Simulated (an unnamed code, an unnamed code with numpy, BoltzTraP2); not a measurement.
## TlBr: Seebeck coefficient, 300 K against p-type doping, fitted and tested on a withheld row

System: TlBr, 1 Tl and 1 Br in the cell, space group Fm-3m. Cell as run: a = 4.541, b = 4.541, c = 4.541 Å, angles 60.0, 60.0, 60.0°, 2 atoms. From the study “Band extrema and thermoelectric coefficients of TlBr”.

Method: DFT LDA, scalar-relativistic, plane waves, PAW (unnamed code). Settings shared by all rows: cutoff 420 eV. Semilocal functionals usually give gaps that are too small, and light masses that are too light along with them. Spin–orbit coupling is left out, which can shift and split bands of the heavier elements.

Boltzmann transport in rigid bands with a constant relaxation time, without phonon drag. Mean of the diagonal.

Computed values, one withheld:

```
p-type doping (cm⁻³)  Seebeck coefficient, 300 K (μV/K)
            1.000e17                              658.5
            1.000e18                                  ?
            3.000e18                              366.9
            1.000e19                              266.7
            3.000e19                              181.3
            1.000e20                              103.8
            3.000e20                               57.4
            1.000e21                               33.1
```

Q: What Seebeck coefficient, 300 K should the row at p-type doping = 1.000e18 cm⁻³ hold? Fit a suitable law to the other rows.

**Law.** For a non-degenerate semiconductor the Seebeck coefficient moves by (k/e) ln 10 = 198 μV/K for each decade of carriers, a straight line in log10 n. Only rows with |S| over 200 μV/K (a picked bound, near the onset of degeneracy) and past any maximum of |S| are used. In symbols, S = c0 + c1 log10 n, with Seebeck coefficient, 300 K in μV/K.

**Fit.** Least squares on 3 rows: the means are 18.159 for log10 n and 430.7 for the value; the sums about the means are Sxx = 2.15169 and Sxy = -422.233. So c1 = Sxy/Sxx = -196.233 and c0 = 430.7 − c1 × 18.159 = 3994.1.

```
p-type doping (cm⁻³)  log10 n  computed     fit  computed − fit
            1.000e17       17     658.5  658.14            0.36
            3.000e18   18.477     366.9  368.30           -1.40
            1.000e19       19     266.7  265.67            1.03
```

The slope is -196 μV/K a decade, 99 % of the non-degenerate 198.

**Prediction.** At p-type doping = 1.000e18 cm⁻³, log10 n = 18, so the law predicts 461.91 μV/K. The computed value is 460.5 μV/K, 1.41 below the prediction (0.3 % of it). The row lies between fitted rows, so this is an interpolation.

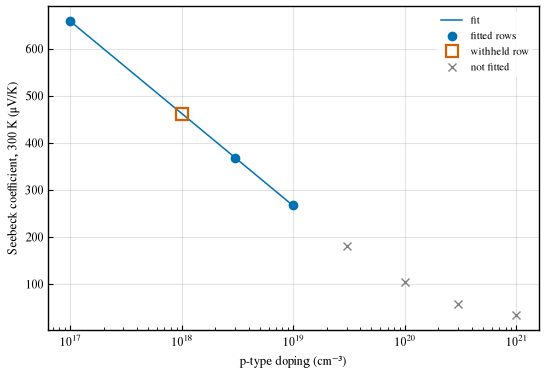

The rows, the fitted law and the withheld row.

Measured cost of this study's runs, whether or not they are used above (unnamed code, LDA, TlBr, 2 atoms, cutoff 420 eV), all on 2 threads of Intel Xeon Platinum 8488C (Sapphire Rapids), shared host:

| run | k-mesh | dense mesh | runs | wall time |
| --- | --- | --- | --- | --- |
| SCF | 6×6×6 | – | 1 | 0.5 s |
| cell relaxation | 8×8×8 | – | 4 | 1.3 to 44 s each |
| SCF | 8×8×8 | – | 2 | 0.67 to 1.3 s each |
| SCF, dense-mesh levels and bands, from a saved state | 8×8×8 | 18×18×18 | 1 | 3.1 s |
| SCF and states at listed k-points, from a saved state | 8×8×8 | – | 1 | 1.9 s |

[Launcher and loader lines and one remark on files are left out of these logs.]

[Logs are printed without paths, hosts, clocks, repeated set-up lines and the standing remarks that a program may print on its own settings, such as how far it seeks lower states.]

[Hosts, paths, dates, database ids (printed as entryN), source tags and the programs' standing remarks are cut or masked in the printed files.]
